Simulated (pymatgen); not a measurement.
# X-ray and neutron powder patterns of ZnSe

Stilleite (ZnSe), cubic, space group F4̄3m (No. 216), with a = 5.668 Å. The two patterns below are simulations from the same structure, for Cu Kα radiation (1.5418 Å) and neutrons of 1.594 Å (without magnetic scattering). The axis Q = 4π sin θ/λ doesn’t depend on the wavelength, so lines of the same planes stand at the same place.

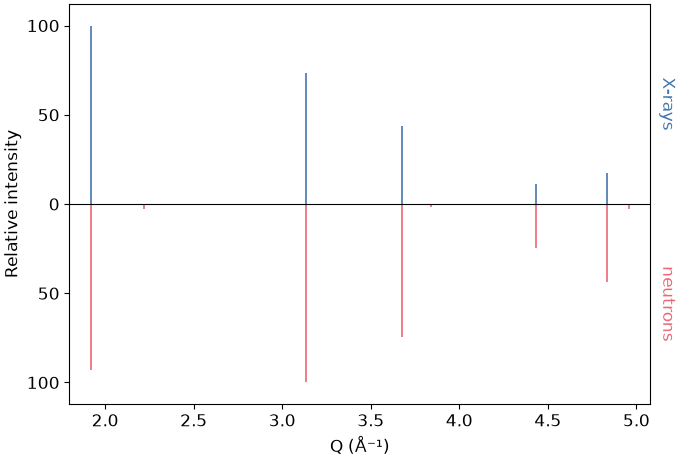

In the range that both cover, (111) (d = 3.272 Å) is the strongest line with X-rays and (220) (d = 2.004 Å) with neutrons. (311) goes from 44 % with X-rays to 75 % with neutrons. X-rays scatter from electrons, so Se with 34 of them outweighs Zn with 30, and the atoms' scattering falls off towards high Q. Neutrons scatter from nuclei, without such a fall-off, and with scattering lengths that have nothing to do with the number of electrons: 8.0 fm for Se and 5.7 fm for Zn. The X-ray pattern was computed with the atoms at rest, the neutron pattern with B factors of 0.8 to 1.1 Å². Both patterns are scaled to their strongest line in the range shown; lines under about 1 % are missing.

What the underlying runs cost (pymatgen, ZnSe), all on 1 thread of Arm Neoverse N1, shared host:

| run | wall time |
| --- | --- |
| X-ray powder pattern | 2.8 s |
| neutron powder pattern | 2.4 s |
